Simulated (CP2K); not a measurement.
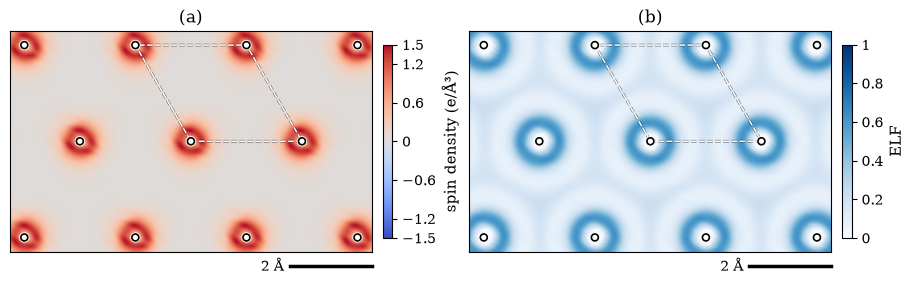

Figure 1: Cr. (a) spin density (up minus down); (b) ELF of the up spins on the (001) plane of the conventional cell. Circles mark the nuclei in the plane (Cr).

Space group P6₃/mmc; computed pressure about −22 GPa in this cell; spin-polarised.

All numbers below come from Kohn-Sham DFT of a periodic cell, PBE, GTH-PBE with UZH-TZVP basis (short-range sets on d metals) (CP2K 2026.2).

In a pseudopotential calculation such maps are meaningful between the atoms, not at the nuclei.

```cif
data_structure
_symmetry_space_group_name_H-M 'P 1'
_symmetry_Int_Tables_number 1
_cell_length_a 2.7140
_cell_length_b 2.7140
_cell_length_c 4.4100
_cell_angle_alpha 90.000
_cell_angle_beta 90.000
_cell_angle_gamma 120.000
_cell_volume 28.13
loop_
_atom_site_label
_atom_site_type_symbol
_atom_site_fract_x
_atom_site_fract_y
_atom_site_fract_z
_atom_site_occupancy
Cr1 Cr 0.66667 0.33333 0.75000 1
Cr2 Cr 0.33333 0.66667 0.25000 1
```

**Read the bonding off the picture.**

- Atoms in the plane: Cr.
- Cr–Cr (2.71 Å): the ELF is about 0.20 at the midpoint.
- The features right at Cr lie inside the core regions, where the map follows smoothed inner orbitals and isn't to be read closely.
- The spin density sits on Cr: +1.3 μB (×2) in one cell of 2 atoms: parallel moments (a ferromagnetic arrangement) in this solution. The cell of the calculation (2 atoms) carries 2.6 μB of net spin moment.

The PBE single point behind this (2 atoms in its input) needed 7.9 min of wall time on 2 threads of Arm Neoverse V2. The command was `OMP_NUM_THREADS=2 cp2k.psmp -i cr_scf.inp -o cr_scf.out`. The host was shared with other jobs.
